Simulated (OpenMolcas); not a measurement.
# GaHClO (SMILES [O][GaH][Cl]): a chain of runs, part 4 of 4

OpenMolcas 26.06. Earlier steps stand in the parts before.

### Step 6. An energy scan at MC-PDFT[tPBE](3,3)/ANO-RCC-VDZP (DKH2) (run 5)

Contents of step5.input:

```
>>> COPY $CurrDir/step2.RasOrb $Project.RasOrb
>>> ForEach K in (1, 2, 3, 4, 5, 6, 7, 8, 9)

&GATEWAY
  COORD=$CurrDir/point$K.xyz
  BASIS=ANO-RCC-VDZP
  GROUP=NoSym

&SEWARD

&RASSCF
  FILEORB=$Project.RasOrb
  SPIN=2
  NACTEL=3 0 0
  INACTIVE=27
  RAS2=3
  ORBLISTING=Nothing

&MCPDFT
  KSDFT=T:PBE
>>> EndDo
```

Run with:

```console
$ export MOLCAS_MEM=1860
$ pymolcas step5.input > step5.log
```

Standard output:

```text
--- Start Module: gateway ---

                                              &GATEWAY

                       available to each process: 1.9 GB of memory, 1 thread

++    Symmetry information:
      ---------------------

                    Character Table for C1

                             E
                    a        1  x, y, xy, Rz, z, xz, Ry, yz, Rx, I
--

++    Basis set information:
      ----------------------

      Basis set label: O.ANO-RCC...3S2P1D.

      Electronic valence basis set:
      ------------------
      Associated Effective Charge   8.000000 au
      Associated Actual Charge      8.000000 au
      Nuclear Model: Point charge

      Shell  nPrim  nBasis  Cartesian Spherical Contaminant
         s      14       3        X
         p       9       2        X
         d       4       1                 X

      Basis set label: GA.ANO-RCC...5S4P2D.

      Electronic valence basis set:
      ------------------
      Associated Effective Charge  31.000000 au
      Associated Actual Charge     31.000000 au
      Nuclear Model: Point charge

      Shell  nPrim  nBasis  Cartesian Spherical Contaminant
         s      20       5        X
         p      17       4        X
         d      11       2                 X

      Basis set label: CL.ANO-RCC...4S3P1D.

      Electronic valence basis set:
      ------------------
      Associated Effective Charge  17.000000 au
      Associated Actual Charge     17.000000 au
      Nuclear Model: Point charge

      Shell  nPrim  nBasis  Cartesian Spherical Contaminant
         s      17       4        X
         p      12       3        X
         d       5       1                 X

      Basis set label: H.ANO-RCC...2S1P.

      Electronic valence basis set:
      ------------------
      Associated Effective Charge   1.000000 au
      Associated Actual Charge      1.000000 au
      Nuclear Model: Point charge

      Shell  nPrim  nBasis  Cartesian Spherical Contaminant
         s       8       2        X
         p       4       1        X
--

++    Molecular structure info:
      -------------------------

                    ************************************************
                    **** Cartesian Coordinates / bohr, angstrom ****
                    ************************************************

     Center  Label                x              y              z                     x              y              z
        1      O1              -2.953685      -0.172991      -0.372512             -1.563023      -0.091543      -0.197125
        2      GA2              0.058393       0.272687      -0.115651              0.030900       0.144300      -0.061200
        3      CL3              1.985535      -2.942870       1.339438              1.050700      -1.557300       0.708800
        4      H4               1.348698       2.778842      -0.861148              0.713700       1.470500      -0.455700

                    ***************************************
                    *    InterNuclear Distances / bohr    *
                    ***************************************

               1 O1            2 GA2           3 CL3           4 H4
    1 O1       0.000000
    2 GA2      3.055687        0.000000
    3 CL3      5.915987        4.021315        0.000000
    4 H4       5.240476        2.915727        6.163290        0.000000

                    *******************************************
                    *    InterNuclear Distances / angstrom    *
                    *******************************************

               1 O1            2 GA2           3 CL3           4 H4
    1 O1       0.000000
    2 GA2      1.617000        0.000000
    3 CL3      3.130606        2.127988        0.000000
    4 H4       2.773140        1.542936        3.261472        0.000000
--

            Nuclear Potential Energy            250.11720370 au

--- Stop Module: gateway /rc=_RC_ALL_IS_WELL_ ---

--- Start Module: seward ---

                                              &SEWARD

                       available to each process: 1.9 GB of memory, 1 thread

               SEWARD will generate:
                  Multipole Moment integrals up to order  2
                  Kinetic Energy integrals
                  Nuclear Attraction integrals (point charge)
                  One-Electron Hamiltonian integrals
                  Velocity integrals
                  Relativistic Douglas-Kroll-Hess integrals:
                    - Parametrization         : EXP
                    - DKH order of Hamiltonian: 2
                    - DKH order of Properties : 0
                         - multipole moment operators
                         - electric potential operators
                         - contact operators
                  Orbital angular momentum around (  0.2281  -0.6955   0.2650 )
                  Velocity quadrupole around (  0.2281  -0.6955   0.2650 )
                  Atomic mean-field integrals
                  Two-Electron Repulsion integrals

                   Integrals are discarded if absolute value <: 1.00E-14
                   Integral cutoff threshold is set to       <: 1.00E-16

            Nuclear Potential Energy            250.11720370 au

      Basis set specifications :
      Symmetry species         a
      Basis functions           64

--- Stop Module: seward /rc=_RC_ALL_IS_WELL_ ---
--- Module seward spent 5 seconds ---

--- Start Module: rasscf ---

                                              &RASSCF

                       available to each process: 1.9 GB of memory, 1 thread

      Header of the ONEINT file:
      --------------------------

      OrdInt status: non-squared

[... 88 lines left out ...]
      Convergence after 13 iterations
[... 12 lines left out ...]
      conf/sym  111     Coeff  Weight
[... 14 lines left out ...]
      RASSCF energy for state  1                  -2478.61316946
[... 42 lines left out ...]
      Dipole Moment (debye):
[... 138 lines left out ...]
      Wave function energy weight                0.00
[... 236 lines left out ...]
      Nuclear repulsion energy =  240.95206715
[... 89 lines left out ...]
      printout of CI-coefficients larger than  0.05 for root  1
[... 9 lines left out ...]
      *                                                    Final results                                                     *
[... 19 lines left out ...]
::    RASSCF root number  1 Total energy:  -2478.63583107
[... 109 lines left out ...]
      Spin density orbitals for root   1 are written to the SPDORB.1 file
[... 117 lines left out ...]
      Total MCPDFT energy for state   1                                 -2480.77263576
[... 253 lines left out ...]
      Convergence after 16 iterations
[... 12 lines left out ...]
      conf/sym  111     Coeff  Weight
[... 15 lines left out ...]
      RASSCF energy for state  1                  -2478.62917594
[... 42 lines left out ...]
      Dipole Moment (debye):
[... 135 lines left out ...]
      Wave function energy weight                0.00
[... 236 lines left out ...]
      Nuclear repulsion energy =  223.93105523
[... 89 lines left out ...]
      printout of CI-coefficients larger than  0.05 for root  1
[... 10 lines left out ...]
      *                                                    Final results                                                     *
[... 19 lines left out ...]
::    RASSCF root number  1 Total energy:  -2478.60259134
[... 110 lines left out ...]
      Spin density orbitals for root   1 are written to the SPDORB.1 file
[... 117 lines left out ...]
      Total MCPDFT energy for state   1                                 -2480.73620994
[... 253 lines left out ...]
      Convergence after 18 iterations
[... 12 lines left out ...]
      conf/sym  111     Coeff  Weight
[... 16 lines left out ...]
      RASSCF energy for state  1                  -2478.56880113
[... 42 lines left out ...]
      Dipole Moment (debye):
[... 136 lines left out ...]
      Wave function energy weight                0.00
[... 236 lines left out ...]
      Nuclear repulsion energy =  205.01197636
[... 89 lines left out ...]
      printout of CI-coefficients larger than  0.05 for root  1
[... 11 lines left out ...]
      *                                                    Final results                                                     *
[... 19 lines left out ...]
::    RASSCF root number  1 Total energy:  -2478.54636597
[... 110 lines left out ...]
      Spin density orbitals for root   1 are written to the SPDORB.1 file
[... 117 lines left out ...]
      Total MCPDFT energy for state   1                                 -2480.65636635
[... 253 lines left out ...]
      Convergence after 11 iterations
[... 12 lines left out ...]
      conf/sym  111     Coeff  Weight
[... 16 lines left out ...]
      RASSCF energy for state  1                  -2478.53827338
[... 42 lines left out ...]
      Dipole Moment (debye):
[... 137 lines left out ...]
      Wave function energy weight                0.00
[... 236 lines left out ...]
      Nuclear repulsion energy =  188.77818658
[... 89 lines left out ...]
      printout of CI-coefficients larger than  0.05 for root  1
[... 11 lines left out ...]
      *                                                    Final results                                                     *
[... 19 lines left out ...]
::    RASSCF root number  1 Total energy:  -2478.53614317
[... 111 lines left out ...]
      Spin density orbitals for root   1 are written to the SPDORB.1 file
[... 117 lines left out ...]
      Total MCPDFT energy for state   1                                 -2480.63280237
[... 253 lines left out ...]
      Convergence after  8 iterations
[... 12 lines left out ...]
      conf/sym  111     Coeff  Weight
[... 16 lines left out ...]
      RASSCF energy for state  1                  -2478.53574624
[... 42 lines left out ...]
      Dipole Moment (debye):
[... 53 lines left out ...]
      NBO located      1.000 non-bonded electrons on atom O1
      NBO located      1.017 non-bonded electrons on atom GA2
      NBO located      0.997 non-bonded electrons on atom GA2
      NBO located      0.998 non-bonded electrons on atom GA2
      NBO located      1.001 non-bonded electrons on atom GA2
      NBO located      0.999 non-bonded electrons on atom GA2
      NBO located      0.999 non-bonded electrons on atom GA2
      NBO located      1.000 non-bonded electrons on atom GA2
      NBO located      1.000 non-bonded electrons on atom GA2
      NBO located      1.000 non-bonded electrons on atom GA2
      NBO located      1.000 non-bonded electrons on atom GA2
      NBO located      1.000 non-bonded electrons on atom GA2
      NBO located      1.000 non-bonded electrons on atom GA2
      NBO located      1.000 non-bonded electrons on atom GA2
      NBO located      1.000 non-bonded electrons on atom GA2
      NBO located      1.009 non-bonded electrons on atom CL3
      NBO located      1.000 non-bonded electrons on atom CL3
      NBO located      1.000 non-bonded electrons on atom CL3
      NBO located      1.000 non-bonded electrons on atom CL3
      NBO located      1.000 non-bonded electrons on atom CL3
      NBO located      1.000 non-bonded electrons on atom CL3
      The remaining    6.862 electrons are to be considered as diffuse
--

--

      Average orbitals are written to the RASORB file
      Natural orbitals for root   1 are written to the RASORB.1 file
      Spin density orbitals for root   1 are written to the SPDORB.1 file

--- Stop Module: rasscf /rc=_RC_ALL_IS_WELL_ ---
--- Module rasscf spent 1 second ---

--- Start Module: mcpdft ---

                                              &MCPDFT

                       available to each process: 1.9 GB of memory, 1 thread

 ###############################################################################
 ###    WARNING: Deprecation warning: KSDF should be replaced                ###
 ###    with FUNC keyword                                                    ###
 ###############################################################################

++    Wave function specifications:
      -----------------------------

      Number of closed shell electrons          54
      Number of electrons in active shells       3
      Max number of holes in RAS1 space          0
      Max nr of electrons in RAS3 space          0
      Number of inactive orbitals               27
      Number of active orbitals                  3
      Number of secondary orbitals              34
      Spin quantum number                      0.5
      State symmetry                             1
      Number of CSFs                             8
      Number of RASSCF root(s) available         1
--

++    Orbital specifications:
      -----------------------

      Symmetry species                           1
                                                 a
      Frozen orbitals                            0
      Inactive orbitals                         27
      Active orbitals                            3
      RAS1 orbitals                              0
      RAS2 orbitals                              3
      RAS3 orbitals                              0
      Secondary orbitals                        34
      Deleted orbitals                           0
      Number of basis functions                 64
--

++    MCPDFT specifications:
      ----------------------

      Cholesky decomposition                     Off
      Type of calculation                        MC-PDFT
      On-Top Functional                          T:PBE
      Exchange scaling factor                    1.00
      Correlation scaling factor                 1.00
      Wave function energy weight                0.00
--

      Numerical integration parameters
      --------------------------------
      Radial quadrature type:                         MHL
      Size of radial grid:                            75
      Lebedev angular grid:                           29
      Angular grid pruned with the crowding factor:  3.00E+00
                                 and fading factor:  6.00E+00
      Screening threshold for integral computation:   1.00E-11
      Radial quadrature accuracy:                     1.00E-25
      Maximum batch size:                             128
      AO values are stored on disk

++    DFT functional specifications:
      ------------------------------
      Using Libxc version: 6.2.2
      Please cite the following reference:
      S. Lehtola, C. Steigemann, M. J.T. Oliveira, and M. A.L. Marques.,  SoftwareX 7, 1–5 (2018) doi:10.1016/j.softx.2017.11.002

      * Perdew, Burke & Ernzerhof
        - J. P. Perdew, K. Burke, and M. Ernzerhof.,  Phys. Rev. Lett. 77, 3865 (1996) doi:10.1103/PhysRevLett.77.3865
        - J. P. Perdew, K. Burke, and M. Ernzerhof.,  Phys. Rev. Lett. 78, 1396 (1997) doi:10.1103/PhysRevLett.78.1396
      * Perdew, Burke & Ernzerhof
        - J. P. Perdew, K. Burke, and M. Ernzerhof.,  Phys. Rev. Lett. 77, 3865 (1996) doi:10.1103/PhysRevLett.77.3865
        - J. P. Perdew, K. Burke, and M. Ernzerhof.,  Phys. Rev. Lett. 78, 1396 (1997) doi:10.1103/PhysRevLett.78.1396
--
   File JOBOLD not found -- use JOBIPH.
      The MO-coefficients are taken from the file:
      JOBIPH
 Reference MC-SCF energies taken from JOBIPH

++    MC-PDFT RESULTS, STATE 0001
      ---------------------------

      MCSCF reference energy                                            -2478.53574624

      Integrated total density:                                                 57.000
      Integrated alpha density before functional transformation:                29.000
      Integrated  beta density before functional transformation:                28.000
      Integrated alpha density  after functional transformation:                29.996
      Integrated  beta density  after functional transformation:                27.003
      Integrated alpha tau     before functional transformation:                 0.000
      Integrated  beta tau     before functional transformation:                 0.000
      Integrated alpha tau      after functional transformation:                 0.000
      Integrated  beta tau      after functional transformation:                 0.000
      NOTE:
      Densities after transformation are intermediate quantities
      and should not be interpreted as real spin densities

      Exchange energy scaling factor                                          1.000000
      Correlation energy scaling factor                                       1.000000

      Integrated alpha exchange energy                                      -56.171778
      Integrated beta  exchange energy                                      -54.409336
      Integrated  correlation   energy                                       -2.394004

      Nuclear Repulsion energy                                            180.50939168
      CASSCF contribution energy                                        -2367.65682924
      On-top energy                                                      -112.97511853

      Total MCPDFT energy for state   1                                 -2480.63194777
--

::    MCPDFT root number  1 Total energy:  -2480.63194777

--- Stop Module: mcpdft /rc=_RC_ALL_IS_WELL_ ---

>>> END FOREACH

.##################.
.# Happy landing! #.
.##################.

    Timing: Wall=70.28 User=61.44 System=8.59
```

Wall time 71 s (1 thread of Intel Xeon 6975P-C (Granite Rapids), shared host); peak memory 0.41 GiB.

The scan, from its lowest point:

| Ga2–O1 (Å) | energy (kJ/mol) |
| --- | --- |
| 1.617 | 51.5 |
| 1.796 | 0.0 |
| 1.976 | 20.6 |
| 2.245 | 95.6 |
| 2.605 | 204.5 |
| 3.054 | 305.3 |
| 3.593 | 353.6 |
| 4.311 | 367.1 |
| 5.389 | 369.4 |

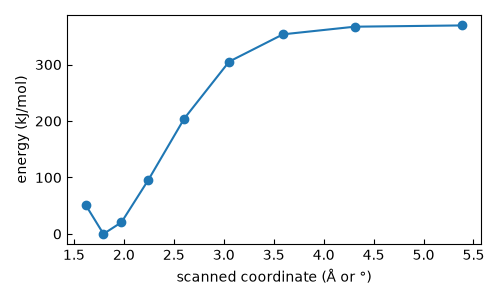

Energy along the scan.

### Step 7. What came out

The summary covers parts 1 to 4.

```
                                                         quantity           value
                             run 1, ROHF/ANO-RCC-MB: total energy  -2478.50122 Eh
                            run 1, ROHF/ANO-RCC-MB: dipole moment          2.47 D
                    run 2, CASSCF(3,3)/ANO-RCC-VDZP: total energy  -2478.63584 Eh
  run 2, CASSCF(3,3)/ANO-RCC-VDZP: dipole moment (CASSCF density)          2.55 D
       run 3, CASPT2(3,3)/ANO-RCC-VDZP: lowest energy of the scan  -2479.17909 Eh
    run 4, SC-NEVPT2(3,3)/ANO-RCC-VDZP: lowest energy of the scan  -2479.17446 Eh
run 5, MC-PDFT[tPBE](3,3)/ANO-RCC-VDZP: lowest energy of the scan  -2480.77264 Eh
```

**Reading.** Mulliken charges (run 1, ROHF/ANO-RCC-MB) run from -0.50 on O1 to +1.00 on Ga2. Mulliken charges (run 2, CASSCF(3,3)/ANO-RCC-VDZP) run from -0.57 on O1 to +1.30 on Ga2; they depend strongly on the basis. The run (run 3, CASPT2(3,3)/ANO-RCC-VDZP) may have ended on a state above the lowest. The run (run 4, SC-NEVPT2(3,3)/ANO-RCC-VDZP) may have ended on a state above the lowest. The run (run 5, MC-PDFT[tPBE](3,3)/ANO-RCC-VDZP) may have ended on a state above the lowest.
